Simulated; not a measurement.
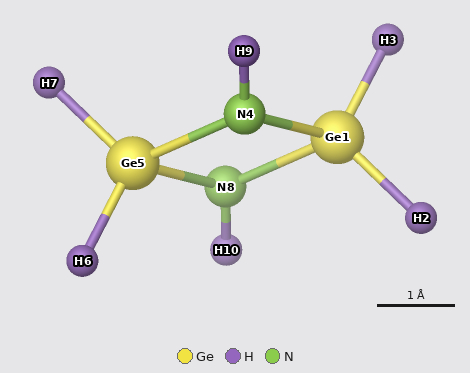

Fig. 1: The structure (ball-and-stick view, seen at a tilt; atoms are numbered from 1 in the order of the input). Sticks mark near contacts.

## Ge$_{2}$N$_{2}$H$_{6}$: single-point calculation

The run: single-point calculation of Ge$_{2}$N$_{2}$H$_{6}$ (cyclo-(H2GeNH)2). Method and program: RKS PBE0-D4/def2-SVP.

The geometry comes from this level: B3LYP-D4/def2-SVP.

Output:
```
Functional definition: PBE0
  name "PBE0"
  cite "Adamo & Barone, J. Chem. Phys. 110, 6158 (1999) doi:10.1063/1.478522"
  cite "Perdew, Burke & Ernzerhof, Phys. Rev. Lett. 77, 3865 (1996) doi:10.1103/PhysRevLett.77.3865"
  parent pbe
  parameter a = 0.25
  parameter kappa = 0.804
  parameter beta = 0.06672455060314922
  exchange = (1 - a)*pbe_x(kappa = kappa, mu = beta*pi^2/3) + a*exact_x
  correlation = pbe_c(beta = beta)
1222 factors; integrals over basis functions are off by at most 1.2e-3 eV
mean field evaluation 1: about -116080.1203 eV, gradient 4.6e0 eV
mean field evaluation 2: about -116080.1612 eV, gradient 3.1e-2 eV
mean field evaluation 4: about -116080.2556 eV, gradient 5.5e-4 eV
mean field evaluation 8: about -116069.8014 eV, gradient 7.3e1 eV
mean field evaluation 16: about -116080.2556 eV, gradient 3.0e-2 eV
mean field -116080.25557507 eV, -4265.8707103606 hartree, gradient 1.8e-5 eV, S^2 0.000000; 1 other end points of the search recorded, 0 dependent functions left out
reference -116080.25560647 eV, -4265.8707115144 hartree; 42, 42 occupied and 80, 80 virtual orbitals, 1222 factors
Total energy: -116080.46242717 eV, -4265.8783120350 hartree
```

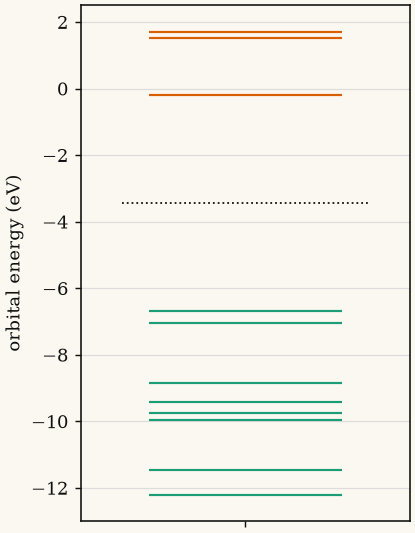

Fig. 2: Orbital energies near the frontier; the dotted line parts filled from empty levels, and levels within 0.02 eV of each other stand side by side. Highest filled −6.69 eV, lowest empty −0.20 eV, 6.49 eV apart.

This output came from the following input.

The input:
```yaml
crystal:
  periodic: [false, false, false]
  atoms:
    - {symbol: Ge, position_ang: [1.365284, -0.021937, -0.026971]}
    - {symbol: H, position_ang: [2.238584, -1.301967, -0.021047]}
    - {symbol: H, position_ang: [2.281198, 1.227260, -0.067021]}
    - {symbol: N, position_ang: [0.025094, 0.033527, 1.265274]}
    - {symbol: Ge, position_ang: [-1.365272, 0.023629, 0.025932]}
    - {symbol: H, position_ang: [-2.279928, -1.226547, 0.066521]}
    - {symbol: H, position_ang: [-2.239845, 1.302716, 0.020586]}
    - {symbol: N, position_ang: [-0.025075, -0.030744, -1.267117]}
    - {symbol: H, position_ang: [0.050690, 0.596742, 2.109930]}
    - {symbol: H, position_ang: [-0.050721, -0.602658, -2.106068]}
basis:
  gaussian: {orbitals: def2-SVP, initial_orbitals: start.molden}
hamiltonian: {xc: pbe0, dispersion: d4}
output: {orbitals: {seedname: orbitals}}
```

Command:
```bash
dft run in.yaml --threads 4 --pin off --events-out ev --progress --plain --max-ram 3916MiB
```

Results in brief:

```json
{"quantity": "outcome", "value": "converged"}
{"quantity": "total energy", "value": "−116080.4624 eV"}
{"quantity": "mean-field energy", "value": "−116080.2556 eV"}
{"quantity": "dispersion energy", "value": "−0.2068 eV"}
{"quantity": "SCF solution under orbital rotations", "value": "stable"}
{"quantity": "HOMO", "value": "−6.69 eV"}
{"quantity": "LUMO", "value": "−0.20 eV"}
{"quantity": "hardware", "value": "4 threads of Arm Neoverse V2, 23 GiB of memory available, shared host"}
{"quantity": "wall time", "value": "1.9 s (CPU time 7.2 s)"}
{"quantity": "peak memory", "value": "0.28 GiB"}
```
